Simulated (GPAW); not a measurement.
# Monolayer T-TaS2, strain -4 %: surface electronic structure, part 2 of 2

Wanted: the bands by layer, the work function or ionisation potential, and valence spectra of monolayer T-TaS2, strain -4 %. The plain 1×1 cell leaves out the charge-density wave that the real sheet forms. Spin–orbit coupling is left out of the bands unless a step names it.

GPAW 26.7.0; DFT, PBEsol, PAW datasets of GPAW, plane waves, scalar-relativistic.

So far, work function, upper face (eV): step 2 (relaxing the atoms) 5.05.

**3. Bands by layer**

The main run: bands along the zone's path, the DOS and the planar potential.

run.py

```python
import json
import numpy as np
from ase import Atoms
from ase.parallel import paropen
from gpaw import GPAW, PW, FermiDirac, Mixer, MixerDif, setup_paths

setup_paths.insert(0, '.')
atoms = Atoms(['S', 'Ta', 'S'],
              cell=[[3.216, 0.0, 0.0], [-1.608, 2.785138, 0.0], [0.0, 0.0, 17.93]],
              scaled_positions=[[0.333334, 0.666666, 0.588671], [0.0, -0.0, 0.5], [0.666666, 0.333334, 0.411329]],
              pbc=(True, True, True),
              magmoms=[0.0, -0.6, 0.0])
params = dict(mode=PW(420),
              xc='PBEsol',
              kpts={'size': (12, 12, 1), 'gamma': True},
              occupations=FermiDirac(0.02),
              nbands=-8,
              maxiter=200,
              txt='gs.txt',
              mixer=MixerDif(0.05, 8, 80))
atoms.calc = calc = GPAW(**params)
atoms.get_potential_energy()
ef = calc.get_fermi_level()
nk, ns = len(calc.get_ibz_k_points()), calc.get_number_of_spins()
out = dict(free=atoms.get_potential_energy(force_consistent=True), ef=ef, nel=calc.get_number_of_electrons(), cell=atoms.cell[:], frac=atoms.get_scaled_positions(wrap=False),
           eig=[[calc.get_eigenvalues(k, s) for k in range(nk)] for s in range(ns)], forces=atoms.get_forces(apply_constraint=False), moments=atoms.get_magnetic_moments())
out['v'] = calc.get_electrostatic_potential().mean(axis=(0, 1))
out['site_potential'] = calc.get_atomic_electrostatic_potentials()
dos = calc.dos(shift_fermi_level=False)
e = ef + np.arange(-30, 12, 0.05)
out['e'], out['dos'] = e - ef, dos.raw_dos(e, width=0.12)
kpts = [[0.333333, 0.333333, 0.0], [0.316667, 0.316667, 0.0], [0.3, 0.3, 0.0], [0.283333, 0.283333, 0.0], ..., [0.35, 0.3, 0.0]]  # list cut here
bands = calc.fixed_density(kpts=kpts, symmetry='off', txt='bands.txt', convergence={'bands': -2})
out['band_e'] = [[bands.get_eigenvalues(k, s) for k in range(len(kpts))] for s in range(ns)]
bands.write('bands.gpw', mode='all')
with paropen('out.json', 'w') as f:
    json.dump(out, f, default=lambda a: a.tolist())
```

Launch:

```sh
$ gpaw-setup -f PBEsol S > setup.log
$ gpaw-setup -f PBEsol Ta > setup.log
$ OMP_NUM_THREADS=1 mpirun -n 4 gpaw python run.py > run.log
```

Numbers of over 12 decimals in the logs are rounded to 6 here.

The program printed:

```text
__  _  _
 | _ |_)|_||  |
 |__||  | ||/\| - 26.7.0

units:  Angstrom and eV
cores:  4
OpenMP: True

Versions:

Paths:

Git-hashes:

OMP_NUM_THREADS: 1

Environment variables:
  GPAW_CPUPY:          False
  GPAW_DEBUG:          False
  GPAW_MPI_BACKEND:    cgpaw
  GPAW_MPI_OPTIONS:    None
  GPAW_NO_C_EXTENSION: False
  GPAW_NO_GPU_MPI:     False
  GPAW_TRACE:          False
  GPAW_USE_GPUS:       False

Input parameters:
  mode=PW(ecut=420.0),
  kpts=MonkhorstPack(size=(12, 12, 1), gamma=True),
  maxiter=200,
  mixer=Pulay(name='pulay', nmaxold=8, beta=0.05, weight=80, sigma=0.015, g_ss=None),
  nbands=-8,
  occupations=Occupations(name='fermi-dirac', width=0.02, fixmagmom=False),
  xc=XC(name='PBEsol')

Diagonalizing LCAO Hamiltonian
Converting LCAO to pw mode

         S

       Ta
            S

Atoms  # Å, Bohr magnetons
|   | symbol |        x |        y |         z |    initial magnetic moments |
|---|--------|----------|----------|-----------|-----------------------------|
| 0 |      S | 0.000003 | 1.856757 | 10.554871 | ( 0.0000,  0.0000,  0.0000) |
| 1 |     Ta | 0.000000 | 0.000000 |  8.965000 | ( 0.0000,  0.0000, -0.6000) |
| 2 |      S | 1.607997 | 0.928381 |  7.375129 | ( 0.0000,  0.0000,  0.0000) |

Unit cell  # Å
| periodic |         x |        y |         z |   lengths |     angles |
|----------|-----------|----------|-----------|-----------|------------|
|      yes |  3.216000 | 0.000000 |  0.000000 |  3.216000 |  90.000000 |
|      yes | -1.608000 | 2.785138 |  0.000000 |  3.216000 |  90.000000 |
|      yes |  0.000000 | 0.000000 | 17.930000 | 17.930000 | 119.999997 |

Number of symmetries: 2
Symmetry operations  # r_c * U_cc + t_c -> r_c
|   | kind |            matrix            |
|---|------|------------------------------|
| 0 |  E   |  1, 0, 0,  0, 1, 0,  0, 0, 1 |
| 1 |  i   | -1, 0, 0,  0,-1, 0,  0, 0,-1 |

BZ-sampling:
  Number of BZ points: 144
  Number of IBZ points: 74

  Monkhorst-Pack size: [12, 12, 1]
  Monkhorst-Pack shift: [0.041667, 0.041667, 0.0]

K-points  # in reciprocal-cell coordinates
|     |                                coordinates |     weight |
|-----|--------------------------------------------|------------|
|   0 | ( -0.00000000,  -0.00000000,   0.00000000) | 0.00694444 |
|   1 | ( -0.00000000,   0.08333333,   0.00000000) | 0.01388889 |
|   2 | ( -0.00000000,   0.16666667,   0.00000000) | 0.01388889 |
|   3 | ( -0.00000000,   0.25000000,   0.00000000) | 0.01388889 |
|   4 | ( -0.00000000,   0.33333333,   0.00000000) | 0.01388889 |
|   5 | ( -0.00000000,   0.41666667,   0.00000000) | 0.01388889 |
|   6 | ( -0.00000000,   0.50000000,   0.00000000) | 0.00694444 |
|   7 | (  0.08333333,  -0.41666667,   0.00000000) | 0.01388889 |
|   8 | (  0.08333333,  -0.33333333,   0.00000000) | 0.01388889 |
|   9 | (  0.08333333,  -0.25000000,   0.00000000) | 0.01388889 |
| ... |                                            |            |
|  73 | (  0.50000000,   0.50000000,   0.00000000) | 0.00694444 |

Plane wave coefficients: 3191
Cutoff: 420.0 eV

Spin-components: 2 (collinear spins)
Bands:           21
Projectors:      16
Spin-degeneracy: 1
Datatype:        complex128

  Storage: CPU
  Wave functions: 158_682_048 bytes (39_670_512 per core)
  Projectors: 86_897_312 bytes (21_724_328 per core)

Parallelization:
  kpt:    4
  domain: 1
  band:   1

Density:
  Valence electrons: 25.0
  Components: 2
  Grid points: [16 16 90]
  Charge: 0.0  # |e|

Potential:
  Grid points: [16 16 90]

species:
  S:
    name:    Sulfur
    Z:       16.0
    valence: 6
    core:    10
    charge:  0.0  # [|e|]
    compensation charges:
      type: gauss
      rc: 0.24  # [Å]
      lmax: 2
    cutoffs:
      filter: 1.77  # [Å]
      core: 1.66  # [Å]
    projectors
    | kind |    occ | energy [eV] | rcut [Å] |
    |------|--------|-------------|----------|
    |   3s |  2.000 |     -17.192 |    0.974 |
    |   3p |  4.000 |      -6.978 |    0.979 |
    |    s |        |      10.020 |    0.974 |
    |    p |        |      20.234 |    0.979 |
    |    d |        |       0.000 |    0.900 |

    Using partial waves for S as LCAO basis

  Ta:
    name:    Tantalum
    Z:       73.0
    valence: 13
    core:    60
    charge:  0.0  # [|e|]
    compensation charges:
      type: gauss
      rc: 0.42  # [Å]
      lmax: 2
    cutoffs:
      filter: 2.36  # [Å]
      core: 3.45  # [Å]
    projectors
    | kind |    occ | energy [eV] | rcut [Å] |
    |------|--------|-------------|----------|
    |   5s |  2.000 |     -72.818 |    1.365 |
    |   6s |  2.000 |      -5.457 |    1.365 |
    |   5p |  6.000 |     -39.444 |    1.349 |
    |   6p |  0.000 |      -1.369 |    1.349 |
    |   5d |  3.000 |      -3.632 |    1.307 |
    |    d |        |      23.579 |    1.307 |

    Using partial waves for Ta as LCAO basis

Reference energy: -445726.538969  # eV

eigensolver:
  PPCG
  Converge bands: occupied
  niter=2

density mixing:
  Pulay-Mixer
  Linear mixing parameters: 0.05
  Old densities: 8
  Fourier metric: weight=80, sigma=0.015

occupation numbers:
  Fermi-Dirac:
    width: 0.0200  # eV

poisson solver:
  ecut: 3360.0  # eV

xc functional:
  name: PBEsol with 2 nearest neighbor stencil

Initialization done in: 1.386 s

convergence criteria:
- Maximum [total energy] change in last 3 cyles: 0.0005 eV / valence electron
- Maximum integral of absolute [dens]ity change: 0.0001 electrons / valence electron
- Maximum integral of absolute [eigenst]ate change: 4e-08 eV^2 / valence electron
maximum number of iterations: 200

SCF iterations
|iter     |     time |      energy | eigst |  dens |  magmom |
|---------|----------|-------------|-------|-------|---------|
|iter:   1|       0s |  -22.821778 | +0.27 |       |  -0.5989|
|iter:   2|       2s |  -22.782760 | -1.16 | -1.06 |  -0.5793|
|iter:   3|       5s |  -22.445149 | -1.55 | -1.09 |  -0.4634|
|iter:   4|       8s |  -22.417186 | -2.53 | -1.33 |  -0.4238|
|iter:   5|      10s |  -22.407092 | -2.16 | -1.40 |  -0.3005|
|iter:   6|      13s |  -22.407414c| -3.11 | -1.64 |  -0.1804|
|iter:   7|      15s |  -22.407953c| -3.83 | -2.10 |  -0.1490|
|iter:   8|      18s |  -22.408879c| -4.32 | -2.29 |  -0.1092|
|iter:   9|      21s |  -22.409014c| -4.24 | -2.50 |  -0.0908|
|iter:  10|      23s |  -22.409041c| -5.22 | -2.66 |  -0.0863|
|iter:  11|      26s |  -22.409285c| -5.18 | -2.77 |  -0.0619|
|iter:  12|      28s |  -22.409340c| -5.84 | -2.97 |  -0.0537|
|iter:  13|      31s |  -22.409477c| -4.90 | -3.03 |  -0.0164|
|iter:  14|      33s |  -22.409481c| -5.96 | -3.51 |  -0.0117|
|iter:  15|      36s |  -22.409483c| -6.91 | -3.59 |  -0.0099|
|iter:  16|      39s |  -22.409488c| -6.46 | -3.63 |  -0.0043|
|iter:  17|      41s |  -22.409488c| -7.32 | -3.88 |  -0.0040|
|iter:  18|      44s |  -22.409489c| -7.46c| -4.12c|  -0.0022|

Converged in 18 steps
SCF loop duration: 46.482 s (2.582 s/step)
Energy contributions relative to reference atoms: (reference = -445726.538969)

Energy contributions:
  Kinetic:          26.143377
  Coulomb:         -26.735224
  Zero:             -0.172727
  External:          0.000000
  Xc:              -21.643463
  Entropy:          -0.002903
  Spinorbit:         0.000000
  ----------------------------
  Free energy:     -22.410940
  Extrapolated:    -22.409489

dipole moment: (-5.777881, -10.007584, -0.000009)  # |e|*Ang

Total magnetic moment: (0.000000, 0.000000, -0.002233)

Local magnetic moments
|        x |        y |         z |
|----------|----------|-----------|
| 0.000000 | 0.000000 | -0.000348 |  # S    0
| 0.000000 | 0.000000 | -0.000784 |  # Ta   1
| 0.000000 | 0.000000 | -0.000348 |  # S    2

Fermi level: -0.530
Eigenvalues  # (at kpt = [-0.000, -0.000, 0.000])
| band index |      eig [eV] | occ [0-1] |      eig [eV] | occ [0-1] |
|------------|---------------|-----------|---------------|-----------|
|          0 |       -68.795 |     1.000 |       -68.795 |     1.000 |
|        ... |               |           |               |           |
|          4 |       -15.448 |     1.000 |       -15.449 |     1.000 |
|          5 |       -13.969 |     1.000 |       -13.970 |     1.000 |
|          6 |        -7.090 |     1.000 |        -7.091 |     1.000 |
|          7 |        -3.860 |     1.000 |        -3.861 |     1.000 |
|          8 |        -3.860 |     1.000 |        -3.861 |     1.000 |
|          9 |        -3.393 |     1.000 |        -3.393 |     1.000 |
|         10 |        -0.687 |     1.000 |        -0.688 |     1.000 |
|         11 |        -0.687 |     1.000 |        -0.688 |     1.000 |
|         12 |        -0.509 |     0.259 |        -0.511 |     0.275 |
|         13 |        -0.093 |     0.000 |        -0.094 |     0.000 |
|         14 |        -0.093 |     0.000 |        -0.094 |     0.000 |
|         15 |         3.737 |     0.000 |         3.736 |     0.000 |
|         16 |         3.737 |     0.000 |         3.736 |     0.000 |
|         17 |         4.098 |     0.000 |         4.097 |     0.000 |
|         18 |         4.299 |     0.000 |         4.298 |     0.000 |
|         19 |         5.099 |     0.000 |         5.099 |     0.000 |
|         20 |         5.479 |     0.000 |         5.478 |     0.000 |

No gap
No difference between direct/indirect transitions

Forces  # eV/Ang
|        x |        y |        z |
|----------|----------|----------|
|  0.00003 | -0.00001 | -0.12346 |  # S    0
|  0.00000 |  0.00000 |  0.00000 |  # Ta   1
| -0.00003 |  0.00001 |  0.12346 |  # S    2

Force computation time: 0.194  # s

timing:  # [seconds]
  Total:  72.668  # ━━━━━━━━━━━━━━━━━━━━━━━━━━━━━━━━━━━━━━━━━━━━━━━━━━━━━━━━━
  Init:    1.071  # ━
  SCF:    46.482  # ━━━━━━━━━━━━━━━━━━━━━━━━━━━━━━━━━━━━╸
  Forces:  0.194  #

Max RSS: 305.477  # MiB
```

Run time: 74 s. Hardware: 4 MPI ranks of Arm Neoverse V2, shared host; 4.9 min of CPU time.

Numbers from this step:

```
free energy               : -22.41 eV
Fermi energy              : -0.5301 eV
work function, upper face : 5.108 eV
work function, lower face : 5.108 eV
DOS at the Fermi level    : 1.842 states/eV/cell
```

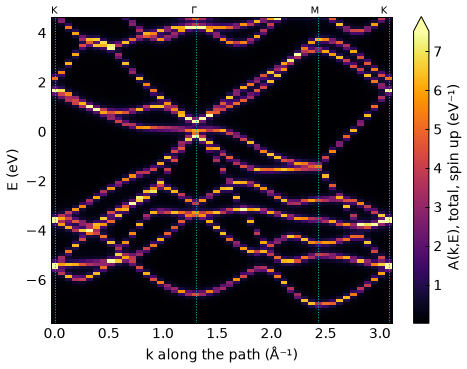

A(k,E), total, spin up over k along the path and E. Zero: Fermi level.

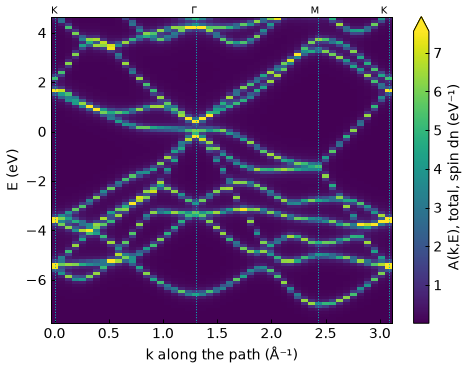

A(k,E), total, spin dn over k along the path and E. Zero: Fermi level.

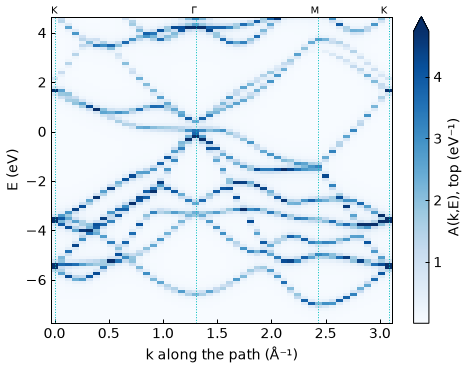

A(k,E), top over k along the path and E. Zero: Fermi level.

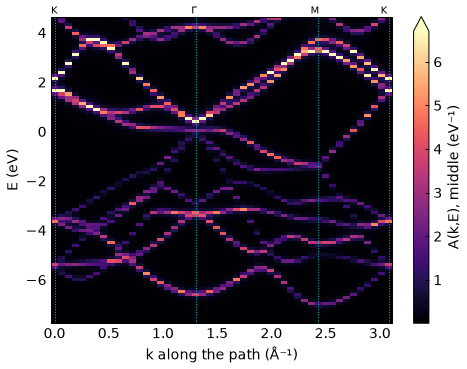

A(k,E), middle over k along the path and E. Zero: Fermi level.

Peaks of A(k,E) at the labelled points: for each region the eleven nearest the zero at most, each over 6 % of that point's highest, and the highest may be left out; weight and spread sum the levels within three half widths or 0.3 eV, so near peaks share levels. Peaks of the spectral function, the first 40 of 62 rows:

| point | weight on | E (eV) | A (1/eV) | weight near the peak | rms spread of levels (eV) |
| --- | --- | --- | --- | --- | --- |
| K | total | -5.5 | 15.95 | 6 | 0.06 |
| K | total | -5.38 | 26.39 | 6 | 0.06 |
| K | total | -3.6 | 30.9 | 6 | 0.029 |
| K | total | 1.64 | 25.59 | 4 | 0 |
| K | total | 2.16 | 12.98 | 2 | 0.001 |
| K | top | -5.52 | 5.527 | 1.964 | 0.061 |
| K | top | -5.38 | 8.299 | 1.964 | 0.061 |
| K | top | -3.6 | 9.832 | 2.032 | 0.03 |
| K | top | 1.64 | 5.622 | 0.881 | 0 |
| K | top | 2.16 | 1.008 | 0.15 | 0.001 |
| K | middle | -5.38 | 4.377 | 0.843 | 0.05 |
| K | middle | -3.6 | 7.259 | 1.181 | 0.011 |
| K | middle | 1.64 | 11.42 | 1.781 | 0 |
| K | middle | 2.16 | 8.432 | 1.308 | 0.001 |
| Γ | total | -6.56 | 12.74 | 2 | 0 |
| Γ | total | -3.34 | 24.71 | 4 | 0 |
| Γ | total | -2.86 | 13 | 2 | 0 |
| Γ | total | -0.16 | 26.5 | 6 | 0.084 |
| Γ | total | 0.02 | 14.98 | 6 | 0.084 |
| Γ | total | 0.44 | 25.73 | 4 | 0 |
| Γ | total | 4.26 | 25.37 | 4 | 0 |
| Γ | total | 4.62 | 13.63 | 4 | 0.1 |
| Γ | top | -6.56 | 3.086 | 0.484 | 0 |
| Γ | top | -3.34 | 4.986 | 0.804 | 0 |
| Γ | top | -2.86 | 4.227 | 0.656 | 0 |
| Γ | top | -0.16 | 10.71 | 2.208 | 0.077 |
| Γ | top | 0.02 | 4.409 | 2.208 | 0.077 |
| Γ | top | 0.44 | 2.87 | 0.433 | 0 |
| Γ | top | 4.26 | 8.741 | 1.379 | 0 |
| Γ | top | 4.62 | 4.35 | 1.361 | 0.1 |
| Γ | middle | -6.56 | 5.446 | 0.855 | 0 |
| Γ | middle | -3.34 | 9.774 | 1.589 | 0 |
| Γ | middle | -2.86 | 1.769 | 0.26 | 0 |
| Γ | middle | -0.16 | 1.272 | 0.601 | 0.077 |
| Γ | middle | 0.02 | 3.13 | 0.601 | 0.077 |
| Γ | middle | 0.44 | 13.75 | 2.161 | 0 |
| Γ | middle | 4.26 | 6.196 | 0.988 | 0 |
| M | total | -7 | 12.55 | 2 | 0 |
| M | total | -5.04 | 12.77 | 2 | 0 |
| M | total | -4.54 | 12.62 | 2 | 0 |

From the Fermi level. The planar mean, electrostatic potential by z:

| z (Å) | planar mean, electrostatic potential (eV) |
| --- | --- |
| 0 | 5.11 |
| 1 | 5.11 |
| 2 | 5.11 |
| 3 | 5.11 |
| 4 | 5.11 |
| 5 | 5.08 |
| 6 | 4.49 |
| 7 | -8.24 |
| 8 | -6.63 |
| 9 | -22.7 |
| 10 | -7.18 |
| 11 | -6.02 |
| 12 | 4.61 |
| 13 | 5.09 |
| 14 | 5.11 |
| 15 | 5.11 |
| 16 | 5.11 |
| 17 | 5.11 |

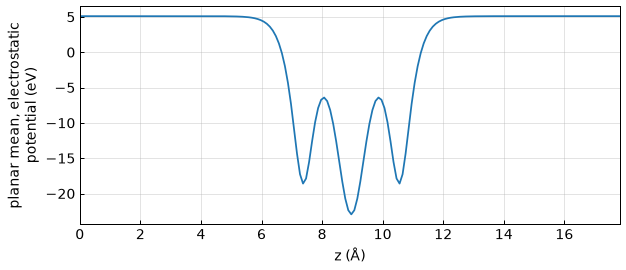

Planar mean, electrostatic potential against z.

The DOS has structure finer than the step of the table below, so its rows give means over 1 eV, whole bins alone (the curve runs from -16.1 to 5.25 eV). Peaks (eV: height): -13.2: 4.45, -5.2: 4.60, -3.6: 4.00, -3.2: 3.30, -2.8: 3.40, -2.4: 3.84, 3.8: 3.94.

DOS against E, zero at the Fermi level; means over each step:

| E (eV) | DOS (states/eV/cell) |
| --- | --- |
| -15 | 0.187 |
| -14 | 0.626 |
| -13 | 2.83 |
| -12 | 0.353 |
| -11 | 0 |
| -10 | 0 |
| -9 | 0 |
| -8 | 0 |
| -7 | 0.376 |
| -6 | 1.35 |
| -5 | 2.53 |
| -4 | 2.90 |
| -3 | 2.64 |
| -2 | 1.75 |
| -1 | 0.954 |
| 0 | 1.24 |
| 1 | 1.32 |
| 2 | 1.16 |
| 3 | 1.39 |
| 4 | 2.66 |

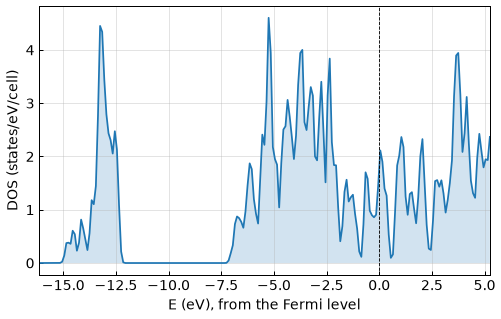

DOS against E.

Electrostatic potential energy averaged over the atom's compensation charge by atom:

| atom | electrostatic potential energy averaged over the atom's compensation charge (eV) |
| --- | --- |
| S1 | -188 |
| Ta2 | -93 |
| S3 | -188 |

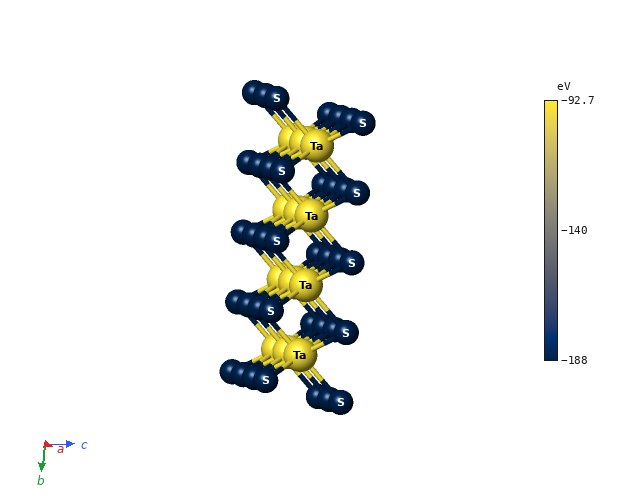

Atoms coloured by electrostatic potential energy averaged over the atom's compensation charge. 2×3×1 cells are drawn. Some periodic images of atoms are drawn too.

States with weight above 0.08 nearest the zero at K of the zone, within the window kept, -7.0 to 4.7 eV (levels that the program groups as degenerate share a row):

| E (eV) | weight, total | weight, top | weight, middle | spin |
| --- | --- | --- | --- | --- |
| -5.39 | 2.00 | 0.62 | 0.34 | down |
| -5.39 | 2.00 | 0.62 | 0.34 | up |
| -3.61 | 2.00 | 0.58 | 0.57 | down |
| -3.61 | 2.00 | 0.58 | 0.57 | up |
| -3.55 | 1.00 | 0.43 | 0.02 | down |
| -3.54 | 1.00 | 0.43 | 0.02 | up |
| 1.64 | 2.00 | 0.44 | 0.89 | down |
| 1.64 | 2.00 | 0.44 | 0.89 | up |
| 2.16 | 1.00 | 0.07 | 0.65 | down |
| 2.16 | 1.00 | 0.07 | 0.65 | up |

States with weight above 0.08 nearest the zero at Γ of the zone, within the window kept, -7.0 to 4.7 eV (levels that the program groups as degenerate share a row):

| E (eV) | weight, total | weight, top | weight, middle | spin |
| --- | --- | --- | --- | --- |
| -3.33 | 2.00 | 0.40 | 0.79 | down |
| -3.33 | 2.00 | 0.40 | 0.79 | up |
| -2.86 | 1.00 | 0.33 | 0.13 | down |
| -2.86 | 1.00 | 0.33 | 0.13 | up |
| -0.16 | 2.00 | 0.82 | 0.08 | down |
| -0.16 | 2.00 | 0.82 | 0.08 | up |
| 0.02 | 1.00 | 0.28 | 0.23 | down |
| 0.02 | 1.00 | 0.28 | 0.23 | up |
| 0.44 | 2.00 | 0.22 | 1.08 | down |
| 0.44 | 2.00 | 0.22 | 1.08 | up |

States with weight above 0.08 nearest the zero at M of the zone, within the window kept, -7.0 to 4.7 eV (levels that the program groups as degenerate share a row):

| E (eV) | weight, total | weight, top | weight, middle | spin |
| --- | --- | --- | --- | --- |
| -3.57 | 1.00 | 0.29 | 0.18 | down |
| -3.57 | 1.00 | 0.29 | 0.18 | up |
| -2.75 | 1.00 | 0.32 | 0.21 | down |
| -2.75 | 1.00 | 0.32 | 0.21 | up |
| -1.50 | 1.00 | 0.40 | 0.06 | down |
| -1.50 | 1.00 | 0.40 | 0.06 | up |
| -1.38 | 1.00 | 0.24 | 0.32 | down |
| -1.38 | 1.00 | 0.24 | 0.32 | up |
| 3.30 | 1.00 | 0.02 | 0.85 | down |
| 3.30 | 1.00 | 0.02 | 0.85 | up |

The largest force component on a free atom is 0.123 eV/Å, so the geometry isn't quite at rest for these settings. The work function differs by 0.06 eV from that of the relaxation's coarser mesh, a measure of the mesh error. The starting moments died away, so the state found is non-magnetic.

**4. Summary of results**

```
work function : 5.11 eV
```

In words: The Fermi level of monolayer T-TaS2, strain -4 % lies 5.11 eV below the vacuum. This material forms a charge-density wave below an ordering temperature, which the 1×1 cell can't hold. The k-mesh is coarse for a metal, so the DOS at the Fermi level and fine peaks carry mesh artefacts. The strain counts from the parent's lattice, not from this functional's own. Small or evenly spaced maxima in the DOS and spectra can be ripples of the k-mesh. Spin–orbit coupling is left out, which matters for the heavy atoms here.

[Logs are printed without paths, hosts, clocks, repeated set-up lines and the standing remarks that a program may print on its own settings, such as how far it seeks lower states.]

[Hosts, paths, dates, database ids (printed as entryN), source tags and the programs' standing remarks are cut or masked in the printed files.]

[Maps of the electrostatic potential energy from the unnamed code leave out the sawtooth potential of an applied field or a dipole correction, so their vacuum need not be flat; work functions include it.]
